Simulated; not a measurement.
# KTaO3 (Pm-3m): least direct gap against volume

The cell of KTaO3 (Pm-3m) is scaled evenly and the response computed anew at each volume, on one mesh. The atoms keep their fractional positions.

Cell: a, b, c = 3.988, 3.988, 3.988 Å (primitive vectors), 5 atoms.

Method: PBE, independent particles, k-mesh 6×6×6 with interpolation inside its cells, Gaussian parameter 0.1 eV.

Launch of the response step: `dft run input.yaml --threads 4 --pin off --max-ram 8192MiB --backend cpu --events-out ev --progress --plain --runs-dir out`. The series took 59 s in all, on 4 threads of Intel(R) Xeon(R) Platinum 8488C (Sapphire Rapids) (shared host).

| V/V₀ | V (Å³, primitive cell) | least direct gap (eV) |
| --- | --- | --- |
| 0.94 | 59.63 | 2.9253 |
| 0.96 | 60.90 | 2.8976 |
| 0.98 | 62.17 | 2.8658 |
| 1.00 | 63.44 | 2.8321 |
| 1.02 | 64.71 | ? |
| 1.04 | 65.98 | 2.7568 |
| 1.06 | 67.25 | 2.7163 |

For small changes the quantity should be close to linear in ln V.

Working, on the rows shown:

| x = ln(V/V₀) | y = least direct gap |
| --- | --- |
| -0.0618754 | 2.9253 |
| -0.040822 | 2.8976 |
| -0.0202027 | 2.8658 |
| 0 | 2.8321 |
| 0.0392207 | 2.7568 |
| 0.0582689 | 2.7163 |

Means: x̄ = -0.0042351, ȳ = 2.8323. Σ(x − x̄)(y − ȳ) = -0.01882, Σ(x − x̄)² = 0.01073. Slope = -0.01882 / 0.01073 = -1.754; intercept = ȳ − slope · x̄ = 2.8249. The line misses the rows shown by up to 0.0081 eV, in a bent pattern, so a parabola y = c₀ + c₁x + c₂x² is fitted. The sums Σx = -0.025410484, Σx² = 0.01083668, Σx³ = -5.4996727e-05, Σx⁴ = 3.1495593e-05, Σy = 16.9939, Σxy = -0.090787351 and Σx²y = 0.030661287 in the three normal equations give c₀ = 2.8321, c₁ = -1.757, c₂ = -3.994; the parabola misses the rows by at most 0.00043 eV.

Question: What does the fit predict for the withheld row, and how well does it do?

Answer: At x = 0.019803 the parabola gives y = 2.7957 eV. The run gave 2.7954 eV, so the interpolation is off by 0.00032 eV, 0.2 % of the range in the table.

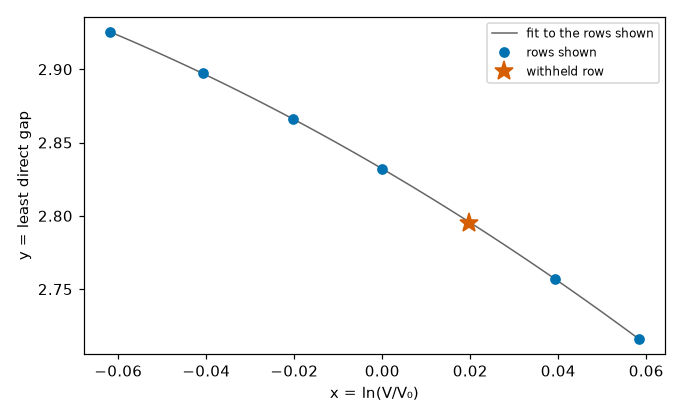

Between the rows on either side of x = 0 the slope is (2.7954 − 2.8658) / (0.019803 − (-0.020203)) = -1.76. That is a volume deformation potential of -1.8 eV: the least direct gap on this mesh widens by 18 meV for each per cent of compression. PBE gaps are as a rule too small. Spin-orbit coupling is left out.
